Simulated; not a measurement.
# KF (Fm-3m): F_i (8-fold void), q = +1

Wanted: the geometry of F_i (8-fold void) at charge +1 in KF (Fm-3m), and the states that it brings. We take a cell of 54 host atoms with 1 F put in.

Main program and level: unnamed code; plane-wave PAW DFT, PBEsol and HSE06; relaxation and single points of a defect supercell at fixed charge in a uniform background.

### 1. Set-up

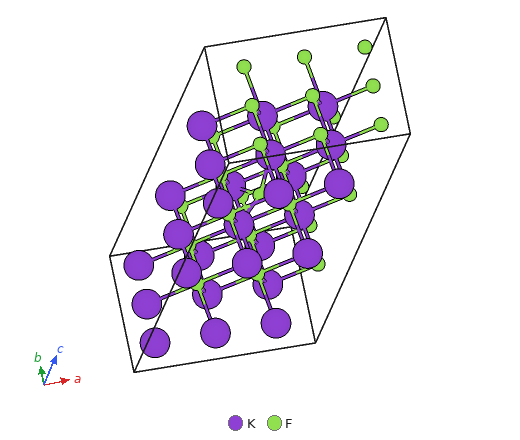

Start, viewed from a free direction; potassium purple, fluorine green. Bonds to atoms that aren't drawn are left out.

The cell holds 55 atoms: 27 K and 28 F. Its edges and angles: a = 11.262 Å, b = 11.262 Å, c = 11.262 Å, α = 60.0°, β = 60.0°, γ = 60.0°. It derives from KF (space group Fm-3m). Nearest the centre at fractional (0.750, 0.750, 0.083): F55 at 0.00 Å, F54 at 2.30 Å, K49 at 2.30 Å, F32 at 2.30 Å, F44 at 2.30 Å, K13 at 2.30 Å, K37 at 2.30 Å, K51 at 2.30 Å. The cell carries charge +1.

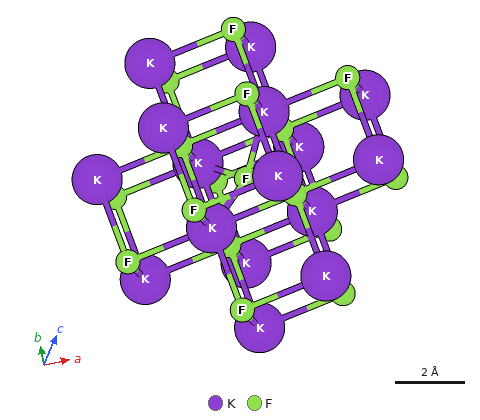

The atoms within 5 Å of the centre.

As a file:

```xyz
55
Lattice="0.0000 7.9632 7.9632 7.9632 0.0000 7.9632 7.9632 7.9632 0.0000" Properties=species:S:1:pos:R:3 pbc="T T T"
K     0.0000    0.0000    0.0000
F     2.6544    2.6544    2.6544
K     2.6544    2.6544    0.0000
F     5.3088    5.3088    2.6544
K     5.3088    5.3088    0.0000
F     7.9632    7.9632    2.6544
K     2.6544    0.0000    2.6544
F     5.3088    2.6544    5.3088
K     5.3088    2.6544    2.6544
F     7.9632    5.3088    5.3088
K     7.9632    5.3088    2.6544
F    10.6177    7.9632    5.3088
K     5.3088    0.0000    5.3088
F     7.9632    2.6544    7.9632
K     7.9632    2.6544    5.3088
F    10.6177    5.3088    7.9632
K    10.6177    5.3088    5.3088
F    13.2721    7.9632    7.9632
K     0.0000    2.6544    2.6544
F     2.6544    5.3088    5.3088
K     2.6544    5.3088    2.6544
F     5.3088    7.9632    5.3088
K     5.3088    7.9632    2.6544
F     7.9632   10.6177    5.3088
K     2.6544    2.6544    5.3088
F     5.3088    5.3088    7.9632
K     5.3088    5.3088    5.3088
F     7.9632    7.9632    7.9632
K     7.9632    7.9632    5.3088
F    10.6177   10.6177    7.9632
K     5.3088    2.6544    7.9632
F     7.9632    5.3088   10.6177
K     7.9632    5.3088    7.9632
F    10.6177    7.9632   10.6177
K    10.6177    7.9632    7.9632
F    13.2721   10.6177   10.6177
K     0.0000    5.3088    5.3088
F     2.6544    7.9632    7.9632
K     2.6544    7.9632    5.3088
F     5.3088   10.6177    7.9632
K     5.3088   10.6177    5.3088
F     7.9632   13.2721    7.9632
K     2.6544    5.3088    7.9632
F     5.3088    7.9632   10.6177
K     5.3088    7.9632    7.9632
F     7.9632   10.6177   10.6177
K     7.9632   10.6177    7.9632
F    10.6177   13.2721   10.6177
K     5.3088    5.3088   10.6177
F     7.9632    7.9632   13.2721
K     7.9632    7.9632   10.6177
F    10.6177   10.6177   13.2721
K    10.6177   10.6177   10.6177
F    13.2721   13.2721   13.2721
F     6.6360    6.6360   11.9449
```

The host's dielectric constants go in as inputs: 2.02 for the electrons alone, 6.21 with the ions, from a response run on this crystal (DFPT, PBEsol) at that run's own cell.

The cell's shortest repeat is 11.3 Å.

### 2. Geometry, PBEsol

Each atom starts 0.05 Å or so off its site in a random direction: a symmetric start keeps its symmetry, and would miss off-centre moves and Jahn–Teller distortions. Forces are taken at one point at (¼, ¼, ¼). The cell holds 1 electron fewer than the neutral one, with a uniform background that keeps it neutral on the whole.

A first try with fixed occupations did not converge (80 cycles in all, 27 s). This run has a Fermi–Dirac width of 0.01 eV.

Input file qp1.relax_smeared/input.yaml:

```yaml
crystal:
  lattice:
    - [0.0, 2.6544134, 2.6544134]
    - [2.6544134, 0.0, 2.6544134]
    - [2.6544134, 2.6544134, 0.0]
  atoms:
    - { symbol: K, position: [0.0, 0.0, 0.0] }
    - { symbol: F, position: [0.5, 0.5, 0.5] }
  supercell: [3, 3, 3]
  defects: [{ interstitial: { symbol: F, position: [0.75, 0.75, 0.083333] } }]
total_charge: 1
basis:
  ecutwfc: 420
  xc_grid: 2
hamiltonian:
  xc: pbesol
  pseudopotentials: { kind: paw, paw: { folder: soft_1 }, xc_functional: pbe }
kpoints:
  mp_grid: { grid: [1, 1, 1], shift: [0.25, 0.25, 0.25] }
scf:
  occupations: { method: fermi_dirac, width: 0.01 }
  max_iter: 80
output:
  forces: true
  charged_corrections:
    epsilon: 2.02
    static_epsilon: 6.21
    defect_position: [0.75, 0.75, 0.083333]
relax:
  f_tol: 0.02
  max_steps: 60
  random_displacement: { amplitude: 0.05, seed: 1000 }
checkpoint:
  write: "../qp1.relax_smeared.run"
  compress: false
  write_wavefunctions: true
  write_every: 100000
```

Started as:

```console
$ dft run input.yaml --threads 8 --pin off --max-ram 18841MiB --backend cpu --events-out ev --progress --plain --runs-dir out
```

Numbers of over 12 decimals in the logs are rounded to 6 here.

What it wrote:

```text
[... repeated set-up lines and file paths are left out, and long positions are rounded to six places ...]
Engine: dft, aarch64-unknown-linux-gnu
Pseudopotentials: kind: paw
Pseudopotential: K, paw, valence charge 9, recommended cutoff 420 eV (normal), soft_1/K.paw
Pseudopotential: F, paw, valence charge 7, recommended cutoff 420 eV (normal), soft_1/F.paw
Functional definition: PBEsol
  exchange = pbesol_x
  correlation = pbesol_c
Crystal: 55 atoms, lattice volume = 1009.949 Å³
Basis set: ecut = 420 eV, 19795 PW (Γ), exchange–correlation on 160×160×160 points (8 copies of the dense FFT grid, shifted against one another)
Bands: 274, of which v1, the nominal top of the filled ones, is band 219 counted from 1 (218 counted from 0)
Symmetry: 1 space group operations
k-points: 1
Non-local potential: K, projectors of the file, l = 0: 3, l = 1: 2, l = 2: 2
Non-local potential: F, projectors of the file, l = 0: 2, l = 1: 2, l = 2: 1
PAW form: soft (Blöchl's): semilocal exchange-correlation on the pseudo side does not see the compensation charge
PAW frozen core: K, regenerated for the run's functional, and the local potential with it (the file was generated under x = pbe(κ = 0.804, μ = 0.219515), c = pbe(β = 0.066725))
PAW frozen core: F, regenerated for the run's functional, and the local potential with it (the file was generated under x = pbe(κ = 0.804, μ = 0.219515), c = pbe(β = 0.066725))
PAW one-centre angular grid: K, 110 points (default); XC on 64 Gauss nodes
PAW one-centre angular grid: F, 110 points (default); XC on 64 Gauss nodes
Initial density: superposition of atomic densities (chi_scale 0.1, normalization cell, long waves kept (reshape's long-wave potential 0.40 eV rms))
Initial wavefunctions: pseudopotential atomic-orbital guess
Functional: x = pbesol(κ = 0.804, μ = 0.123457), c = pbesol(β = 0.046)
SCF iter   1: F=—  HF=-63509.618402 eV  |F-HF|=—  |Δ(HF+E_count)|=         —  Δρ=2.18e-1  dr2=4.78e2  ethr=3.10e-3  ⟨swp⟩=7.0  Hψ=1144  notcnv=0  defer=32
preconditioner: auto → Resta (q_TF=auto, 2.374 Å⁻¹)  ε∞=3.4  [insulator: Δε(μ)=0.127 eV  Ē_g=14.790 eV  σ=0.010 eV  W_gap=1.00  n_scr=258 (ndim 8)  ℏωp=22.9 eV  f_vac=0.000  D(μ)=0.70/eV (n_scr^D=0)  ε∞_Penn≈3.4]
SCF iter   2: F=—  HF=-63424.594618 eV  |F-HF|=—  |Δ(HF+E_count)|=    8.50e1  Δρ=6.41e-2  dr2=4.62e1  ethr=3.10e-3  ⟨swp⟩=4.0  Hψ=642  notcnv=0  defer=46
SCF iter   3: F=—  HF=-63416.796772 eV  |F-HF|=—  |Δ(HF+E_count)|=    7.80e0  Δρ=5.55e-2  dr2=2.94e1  ethr=3.10e-3  ⟨swp⟩=3.0  Hψ=608  notcnv=0  defer=46
SCF iter   4: F=—  HF=-63414.460510 eV  |F-HF|=—  |Δ(HF+E_count)|=    2.34e0  Δρ=3.84e-2  dr2=1.18e1  ethr=3.10e-3  ⟨swp⟩=2.0  Hψ=516  notcnv=0  defer=46
SCF iter   5: F=—  HF=-63414.099941 eV  |F-HF|=—  |Δ(HF+E_count)|=   3.61e-1  Δρ=4.45e-2  dr2=1.96e1  ethr=2.70e-3  ⟨swp⟩=2.0  Hψ=323  notcnv=0  defer=46
SCF iter   6: F=—  HF=-63414.066733 eV  |F-HF|=—  |Δ(HF+E_count)|=   3.32e-2  Δρ=2.79e-2  dr2=9.12e0  ethr=2.70e-3  ⟨swp⟩=3.0  Hψ=317  notcnv=0  defer=46
SCF iter   7: F=—  HF=-63414.380905 eV  |F-HF|=—  |Δ(HF+E_count)|=   3.14e-1  Δρ=3.63e-2  dr2=1.01e1  ethr=2.08e-3  ⟨swp⟩=2.0  Hψ=408  notcnv=0  defer=46
SCF iter   8: F=—  HF=-63413.666307 eV  |F-HF|=—  |Δ(HF+E_count)|=   7.15e-1  Δρ=2.66e-2  dr2=5.58e0  ethr=2.08e-3  ⟨swp⟩=2.0  Hψ=408  notcnv=0  defer=46
SCF iter   9: F=—  HF=-63413.617144 eV  |F-HF|=—  |Δ(HF+E_count)|=   4.92e-2  Δρ=1.78e-2  dr2=2.61e0  ethr=1.27e-3  ⟨swp⟩=1.0  Hψ=228  notcnv=0  defer=46
SCF iter  10: F=—  HF=-63413.537764 eV  |F-HF|=—  |Δ(HF+E_count)|=   7.94e-2  Δρ=1.78e-2  dr2=4.91e0  ethr=5.96e-4  ⟨swp⟩=2.0  Hψ=322  notcnv=0  defer=46
SCF iter  11: F=—  HF=-63413.914837 eV  |F-HF|=—  |Δ(HF+E_count)|=   3.77e-1  Δρ=3.19e-2  dr2=9.05e0  ethr=5.96e-4  ⟨swp⟩=4.0  Hψ=246  notcnv=0  defer=46
SCF iter  12: F=—  HF=-63413.648223 eV  |F-HF|=—  |Δ(HF+E_count)|=   2.67e-1  Δρ=2.78e-2  dr2=6.92e0  ethr=5.96e-4  ⟨swp⟩=2.0  Hψ=322  notcnv=0  defer=46
SCF iter  13: F=—  HF=-63413.598298 eV  |F-HF|=—  |Δ(HF+E_count)|=   4.99e-2  Δρ=2.31e-2  dr2=4.11e0  ethr=5.96e-4  ⟨swp⟩=1.0  Hψ=228  notcnv=0  defer=46
SCF iter  14: F=—  HF=-63413.494952 eV  |F-HF|=—  |Δ(HF+E_count)|=   1.03e-1  Δρ=1.56e-2  dr2=2.05e0  ethr=5.96e-4  ⟨swp⟩=1.0  Hψ=228  notcnv=0  defer=46
SCF iter  15: F=—  HF=-63413.489542 eV  |F-HF|=—  |Δ(HF+E_count)|=   5.41e-3  Δρ=1.09e-2  dr2=1.20e0  ethr=4.68e-4  ⟨swp⟩=2.0  Hψ=317  notcnv=0  defer=46
SCF iter  16: F=—  HF=-63413.470405 eV  |F-HF|=—  |Δ(HF+E_count)|=   1.91e-2  Δρ=1.01e-2  dr2=9.99e-1  ethr=2.74e-4  ⟨swp⟩=1.0  Hψ=228  notcnv=0  defer=46
SCF iter  17: F=—  HF=-63413.463575 eV  |F-HF|=—  |Δ(HF+E_count)|=   6.83e-3  Δρ=1.17e-2  dr2=1.28e0  ethr=2.28e-4  ⟨swp⟩=1.0  Hψ=228  notcnv=0  defer=46
SCF iter  18: F=—  HF=-63413.461448 eV  |F-HF|=—  |Δ(HF+E_count)|=   2.13e-3  Δρ=1.09e-2  dr2=1.65e0  ethr=2.28e-4  ⟨swp⟩=1.0  Hψ=228  notcnv=0  defer=46
SCF iter  19: F=—  HF=-63413.449339 eV  |F-HF|=—  |Δ(HF+E_count)|=   1.21e-2  Δρ=5.15e-3  dr2=2.22e-1  ethr=2.28e-4  ⟨swp⟩=1.0  Hψ=228  notcnv=0  defer=46
SCF iter  20: F=—  HF=-63413.446763 eV  |F-HF|=—  |Δ(HF+E_count)|=   2.58e-3  Δρ=2.50e-3  dr2=6.85e-2  ethr=5.06e-5  ⟨swp⟩=2.0  Hψ=317  notcnv=0  defer=46
SCF iter  21: F=—  HF=-63413.447658 eV  |F-HF|=—  |Δ(HF+E_count)|=   8.94e-4  Δρ=3.31e-3  dr2=1.35e-1  ethr=1.56e-5  ⟨swp⟩=6.0  Hψ=245  notcnv=0  defer=46
SCF iter  22: F=—  HF=-63413.446786 eV  |F-HF|=—  |Δ(HF+E_count)|=   8.72e-4  Δρ=2.55e-3  dr2=6.23e-2  ethr=1.56e-5  ⟨swp⟩=1.0  Hψ=228  notcnv=0  defer=46
SCF iter  23: F=—  HF=-63413.446476 eV  |F-HF|=—  |Δ(HF+E_count)|=   3.09e-4  Δρ=1.46e-3  dr2=2.89e-2  ethr=1.42e-5  ⟨swp⟩=1.0  Hψ=228  notcnv=0  defer=46
SCF iter  24: F=—  HF=-63413.446529 eV  |F-HF|=—  |Δ(HF+E_count)|=   5.24e-5  Δρ=1.59e-3  dr2=3.64e-2  ethr=6.59e-6  ⟨swp⟩=1.0  Hψ=228  notcnv=0  defer=46
SCF iter  25: F=—  HF=-63413.446062 eV  |F-HF|=—  |Δ(HF+E_count)|=   4.67e-4  Δρ=7.85e-4  dr2=8.52e-3  ethr=6.59e-6  ⟨swp⟩=1.0  Hψ=228  notcnv=0  defer=46
SCF iter  26: F=—  HF=-63413.447381 eV  |F-HF|=—  |Δ(HF+E_count)|=   1.32e-3  Δρ=4.45e-4  dr2=2.07e-3  ethr=1.95e-6  ⟨swp⟩=1.0  Hψ=274  notcnv=0  defer=46
SCF iter  27: F=—  HF=-63413.447368 eV  |F-HF|=—  |Δ(HF+E_count)|=   1.31e-5  Δρ=8.94e-4  dr2=9.07e-3  ethr=4.73e-7  ⟨swp⟩=1.0  Hψ=228  notcnv=0  defer=46  recentre
SCF iter  28: F=—  HF=-63413.447308 eV  |F-HF|=—  |Δ(HF+E_count)|=   6.05e-5  Δρ=3.93e-4  dr2=9.10e-4  ethr=4.73e-7  ⟨swp⟩=1.0  Hψ=228  notcnv=0  defer=46
SCF iter  29: F=—  HF=-63413.447275 eV  |F-HF|=—  |Δ(HF+E_count)|=   3.28e-5  Δρ=1.55e-4  dr2=2.87e-4  ethr=2.08e-7  ⟨swp⟩=1.0  Hψ=228  notcnv=0  defer=46
[...]
[... the SCF cycles and remarks between the steps are left out from here to the last step ...]
relax step   2: F+E_penalty+E_count = -63414.00360916 eV  Δ(F+E_penalty+E_count) = -5.564e-1 eV  max|allowed force component| = 2.681e-1 eV/Å  Δτ_max = 0.1864 Å  (41 SCF iters, dr2 threshold 5.87e-5 eV, accepted)
relax step   3: F+E_penalty+E_count = -63414.19576414 eV  Δ(F+E_penalty+E_count) = -1.922e-1 eV  max|allowed force component| = 1.833e-1 eV/Å  Δτ_max = 0.2000 Å  (33 SCF iters, dr2 threshold 4.49e-6 eV, accepted)
relax step   4: F+E_penalty+E_count = -63414.24317156 eV  Δ(F+E_penalty+E_count) = -4.741e-2 eV  max|allowed force component| = 2.727e-1 eV/Å  Δτ_max = 0.1502 Å  (43 SCF iters, dr2 threshold 2.57e-6 eV, accepted)
relax step   5: F+E_penalty+E_count = -63414.32048705 eV  Δ(F+E_penalty+E_count) = -7.732e-2 eV  max|allowed force component| = 3.141e-1 eV/Å  Δτ_max = 0.2000 Å  (24 SCF iters, dr2 threshold 3.47e-5 eV, accepted)
relax step   6: F+E_penalty+E_count = -63414.40738427 eV  Δ(F+E_penalty+E_count) = -8.690e-2 eV  max|allowed force component| = 2.910e-1 eV/Å  Δτ_max = 0.1949 Å  (22 SCF iters, dr2 threshold 9.87e-5 eV, accepted)
relax step   7: F+E_penalty+E_count = -63414.49837500 eV  Δ(F+E_penalty+E_count) = -9.099e-2 eV  max|allowed force component| = 2.825e-1 eV/Å  Δτ_max = 0.1961 Å  (24 SCF iters, dr2 threshold 7.27e-5 eV, accepted)
relax step   8: F+E_penalty+E_count = -63414.62045351 eV  Δ(F+E_penalty+E_count) = -1.221e-1 eV  max|allowed force component| = 3.298e-1 eV/Å  Δτ_max = 0.1969 Å  (17 SCF iters, dr2 threshold 6.85e-5 eV, accepted)
relax step   9: F+E_penalty+E_count = -63414.65870230 eV  Δ(F+E_penalty+E_count) = -3.825e-2 eV  max|allowed force component| = 6.714e-1 eV/Å  Δτ_max = 0.1947 Å  (8 SCF iters, dr2 threshold 1.00e-4 eV, accepted)
relax step  10: F+E_penalty+E_count = -63414.69878110 eV  Δ(F+E_penalty+E_count) = -4.008e-2 eV  max|allowed force component| = 3.407e-1 eV/Å  Δτ_max = 0.1903 Å  (14 SCF iters, dr2 threshold 1.00e-4 eV, accepted)
relax step  11: F+E_penalty+E_count = -63414.76069252 eV  Δ(F+E_penalty+E_count) = -6.191e-2 eV  max|allowed force component| = 7.238e-2 eV/Å  Δτ_max = 0.1376 Å  (8 SCF iters, dr2 threshold 2.99e-5 eV, accepted)
SCF iter   1: F=—  HF=-63414.768687 eV  |F-HF|=—  |Δ(HF+E_count)|=         —  Δρ=5.67e-3  dr2=9.72e-2  ethr=1.99e-4  ⟨swp⟩=5.0  Hψ=631  notcnv=0  defer=47
SCF iter   2: F=—  HF=-63414.780145 eV  |F-HF|=—  |Δ(HF+E_count)|=   1.15e-2  Δρ=5.49e-3  dr2=1.78e-1  ethr=2.22e-5  ⟨swp⟩=3.0  Hψ=518  notcnv=0  defer=49
SCF iter   3: F=—  HF=-63414.761899 eV  |F-HF|=—  |Δ(HF+E_count)|=   1.82e-2  Δρ=2.46e-3  dr2=1.25e-2  ethr=2.22e-5  ⟨swp⟩=3.0  Hψ=424  notcnv=0  defer=49
SCF iter   4: F=—  HF=-63414.761744 eV  |F-HF|=—  |Δ(HF+E_count)|=   1.55e-4  Δρ=4.82e-4  dr2=7.74e-4  ethr=2.86e-6  ⟨swp⟩=2.0  Hψ=423  notcnv=0  defer=49
SCF iter   5: F=—  HF=-63414.761681 eV  |F-HF|=—  |Δ(HF+E_count)|=   6.36e-5  Δρ=1.35e-4  dr2=7.11e-5  ethr=1.77e-7  ⟨swp⟩=2.0  Hψ=418  notcnv=0  defer=49
SCF iter   6: F=—  HF=-63414.763219 eV  |F-HF|=—  |Δ(HF+E_count)|=   1.54e-3  Δρ=3.22e-5  dr2=7.12e-6  ethr=1.62e-8  ⟨swp⟩=2.0  Hψ=391  notcnv=0  defer=49
SCF iter   7: F=—  HF=-63414.763219 eV  |F-HF|=—  |Δ(HF+E_count)|=   2.71e-7  Δρ=1.27e-5  dr2=1.53e-6  ethr=1.63e-9  ⟨swp⟩=2.0  Hψ=407  notcnv=0  defer=49
SCF iter   8: F=—  HF=-63414.763220 eV  |F-HF|=—  |Δ(HF+E_count)|=   7.80e-7  Δρ=4.90e-6  dr2=2.58e-7  ethr=3.49e-10  ⟨swp⟩=2.0  Hψ=406  notcnv=0  defer=49
SCF iter   9: F=-63414.763220 eV  HF=-63414.763220 eV  |F-HF|=6.58e-9  |Δ(HF+E_count)|=   1.17e-7  Δρ=1.96e-6  dr2=2.73e-8  ethr=2.28e-11  ⟨swp⟩=4.0  Hψ=717  notcnv=0
SCF 12 converged in 9 iterations: F = -63414.763220 eV  dr2 = 2.73e-8
relax step  12: F+E_penalty+E_count = -63414.76321991 eV  Δ(F+E_penalty+E_count) = -2.527e-3 eV  max|allowed force component| = 7.107e-3 eV/Å  Δτ_max = 0.0384 Å  (9 SCF iters, accepted)
NSCF: frozen V_eff on 1 k-points
the band table was solved once a step of the walk had ended and its energy, with any forces and stress, was formed, with the checks that follow a solve (1091 applications of the Hamiltonian). They found nothing against the state; [...]
SCF converged after 9 iterations
Free energy (F): -63414.763220 eV
Harris-Foulkes:  -63414.763220 eV  (|F-HF|=6.58e-9)
Internal energy: -63414.763220 eV  (E = F + TS)
E sigma→0 (E₀):  -63414.763220 eV
Fermi energy:    1.840194 eV
--- Per-component energies (eV) ---
  E_band       = -3366.485807
  E_kinetic    = 12420.060561
  E_local      = -30514.700220  (includes V_loc(G=0)·N_el)
  E_nonlocal   = 2810.089410
  E_hartree    = 10973.558514
  E_xc         = -5758.320084
  E_vxc        = -7204.209287  (∫ρ·V_xc dr)
  E_paw        = -26109.799279  (= ΣΔE_a)
  E_vpaw       = -2824.857619  (= ΣTr[D̂ρ^β])
  E_aug_tail   = 0.019444  (compensation charges beyond the density's cutoff)
  E_ewald      = -27239.772863
  E_core_change = 4.101297  (= ΣΔE_core)
  E_smearing   = -0.000000  (= −TS)
  E_closure    = 0.000000  (closes the sum)
  E_deformation_potential = 13.143890  (in the stress; not in F)
  Σ components = -63414.763220   (vs F -63414.763220, Δ=0.00e0)
--- Forces (eV/Å), atoms counted from 1 ---
  atom   1  K      0.00015086    -0.00017626    -0.00119593
  atom   2  F     -0.00164684     0.00159248    -0.00037182
  [... 10 atoms left out ...]
  atom  13  K     -0.00052900    -0.00014710    -0.00013882
  [... 18 atoms left out ...]
  atom  32  F     -0.00462790     0.00386119     0.00082740
  [... 4 atoms left out ...]
  atom  37  K     -0.00030791     0.00007471     0.00319633
  [... 6 atoms left out ...]
  atom  44  F      0.00098314    -0.00064175     0.00041681
  [... 3 atoms left out ...]
  atom  48  F     -0.00413383     0.00221735    -0.00056809
  atom  49  K     -0.00709893    -0.00663351     0.00212490
  atom  50  F      0.00051187     0.00038228     0.00175888
  atom  51  K      0.00576128     0.00710759     0.00147880
  [... 2 atoms left out ...]
  atom  54  F     -0.00012754    -0.00075625     0.00169586
  atom  55  F     -0.00248567     0.00311941    -0.00110395
  max |Σ_I F_I| component: 8.14e-5 eV/Å
--- Charged-cell corrections in eV (Makov–Payne, q = +1.000 e, ε = 6.210) ---
  F (periodic)     = -63414.763220  (uncorrected; the corrections below are reported, never added to it)
  E_corr1          = +0.333762  (monopole, q²α_M/2εL)
  F Makov-Payne    = -63414.429458  (F + E_corr1; no measured alignment; for a localised charge, not one spread in a band: unchecked)
  no potential alignment in this run, which stands beside a crystal: run the host's input off dft write-host-input, and read the two finished runs by dft place-levels (neither reads a slab, a wire or a sheet, whose cell leaves a vacuum)
--- Band table (eV) ---
  k-point 0: bands = ["-24.4420", "-24.3987", "-24.3386", "-24.3219", [... 266 left out ...] "12.1416", "12.2187", "12.2219", "12.3553"]
--- Relaxed structure (12 steps of the walk, 12 accepted, 0 SCFs on fresh bases) ---
  F+E_penalty+E_count = -63414.76321991 eV   max|allowed force component| = 7.107e-3 eV/Å
  atoms:
    - { symbol: K, position: [0.000779, 0.000561, 0.003201] }
    - { symbol: F, position: [0.168154, 0.168570, 0.165557] }
    [... 10 atoms left out ...]
    - { symbol: K, position: [0.000173, 0.678192, -0.005244] }
    [... 18 atoms left out ...]
    - { symbol: F, position: [0.512865, 0.823782, 0.165657] }
    [... 4 atoms left out ...]
    - { symbol: K, position: [0.678224, -0.000152, -0.005128] }
    [... 6 atoms left out ...]
    - { symbol: F, position: [0.818895, 0.517856, 0.165508] }
    [... 3 atoms left out ...]
    - { symbol: F, position: [0.844850, 0.491871, 0.824073] }
    - { symbol: K, position: [0.668735, 0.667875, -0.048568] }
    - { symbol: F, position: [0.832310, 0.832034, 0.174419] }
    - { symbol: K, position: [0.668682, 0.667911, 0.379832] }
    [... 2 atoms left out ...]
    - { symbol: F, position: [0.832355, 0.832006, 0.829065] }
    - { symbol: F, position: [0.665718, 0.671045, 0.165547] }
```

Wall time 2.4 min (8 threads of Arm Neoverse V2, shared host); peak memory 1.8 GiB; 17 min of CPU time.

(Continued in part 2 of 2.)

[Logs are printed without paths, hosts, clocks, repeated set-up lines and the standing remarks that a program may print on its own settings, such as how far it seeks lower states.]

[Hosts, paths, dates, database ids (printed as entryN), source tags and the programs' standing remarks are cut or masked in the printed files.]

[A defect's name tells the site on which it was built; relaxed atoms can leave that site.]

[For some hosts the program warned that the k-mesh of the response run may be too coarse for force constants and the static dielectric constant; such warnings are not shown here.]
